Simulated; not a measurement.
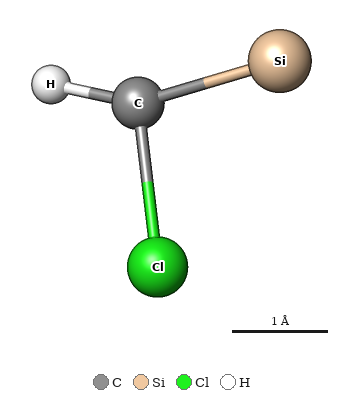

**Figure 1.** The structure (ball-and-stick view, seen at a tilt).

**Run report: CHClSi, single-point calculation**

The run: single-point calculation of CHClSi. Method and program: RKS wB97M-V/def2-TZVPP.

The geometry comes from this level: PBE0-D4/def2-TZVP.

## Input
```yaml
crystal:
  periodic: [false, false, false]
  atoms:
    - {symbol: C, position_ang: [0.472288, -1.168013, -0.103085]}
    - {symbol: Si, position_ang: [-0.878551, -0.123101, -0.078768]}
    - {symbol: Cl, position_ang: [-0.571216, -2.613647, -0.394933]}
    - {symbol: H, position_ang: [1.525699, -1.391731, -0.040356]}
basis:
  gaussian: {orbitals: def2-TZVPP}
hamiltonian: {xc: {name: wB97M-V}}
```

Machine: 2 threads of Arm Neoverse V2, 23 GiB of memory available, shared host.

Command:
```bash
dft run in.yaml --threads 2 --pin off --events-out ev --progress --plain --max-ram 4352MiB
```

## Output
```
Functional definition: wB97M-V
  name "wB97M-V"
  cite "Mardirossian & Head-Gordon, J. Chem. Phys. 144, 214110 (2016) doi:10.1063/1.4952647"
  cite "Becke, J. Chem. Phys. 107, 8554 (1997) doi:10.1063/1.475007"
  cite "Vydrov & Van Voorhis, J. Chem. Phys. 133, 244103 (2010) doi:10.1063/1.3521275"
  # Of w^i u^j: cxij and so on, Table III.
  parameter omega = 0.3/bohr
  parameter cx = 0.15
  parameter cx01 = 1.007
  parameter cx10 = 0.259
  parameter css00 = 0.443
  parameter css04 = -1.437
  parameter css10 = -4.535
  parameter css20 = -3.390
  parameter css43 = 4.278
  parameter cos00 = 1.000
  parameter cos10 = 1.358
  parameter cos20 = 2.924
  parameter cos21 = -8.812
  parameter cos60 = -1.390
  parameter cos61 = 9.142
  parameter b = 6.0
  parameter c = 0.01
  gx(w, u) = 1 - cx + cx01*u + cx10*w
  gss(w, u) = css00 + css04*u^4 + css10*w + css20*w^2 + css43*w^4*u^3
  gos(w, u) = cos00 + cos10*w + (cos20 + cos21*u)*w^2 + (cos60 + cos61*u)*w^6
  exchange = spin_sum(e_x_unif_sr(omega)*gx(b97_w, b97_u_x)) + cx*exact_x_sr(omega) + exact_x_lr(omega)
  correlation = spin_sum(e_c_pw_mod_same_spin*gss(b97_w, b97_u_same))
      + integral(e_c_pw_mod_opposite_spin*gos(b97_w_opposite, b97_u_opposite)) + vv10(b, c)
840 factors; their error is unknown
151 factors; integrals over basis functions are off by at most 3.5e-5 eV
mean field evaluation 1: about -21446.9157 eV, gradient 3.7e1 eV
mean field evaluation 2: about -21445.8580 eV, gradient 4.2e1 eV
mean field evaluation 4: about -21450.4126 eV, gradient 9.7e-1 eV
mean field evaluation 8: about -21450.4382 eV, gradient 4.1e-2 eV
mean field evaluation 16: about -21450.4382 eV, gradient 4.3e-5 eV
mean field -21450.43820305 eV, -788.2890643330 hartree, gradient 4.3e-5 eV, S^2 0.000000; 0 other end points of the search recorded, 0 dependent functions left out
reference -21450.43823838 eV, -788.2890656314 hartree; 19, 19 occupied and 110, 110 virtual orbitals, 840 factors
Total energy: -21450.43823838 eV, -788.2890656314 hartree
```

## Summary

| quantity | value |
| --- | --- |
| outcome | converged |
| total energy | −21450.4382 eV |
| SCF solution under orbital rotations | stable |
| wall time | 3.8 s (CPU time 7.3 s) |
| peak memory | 0.27 GiB |
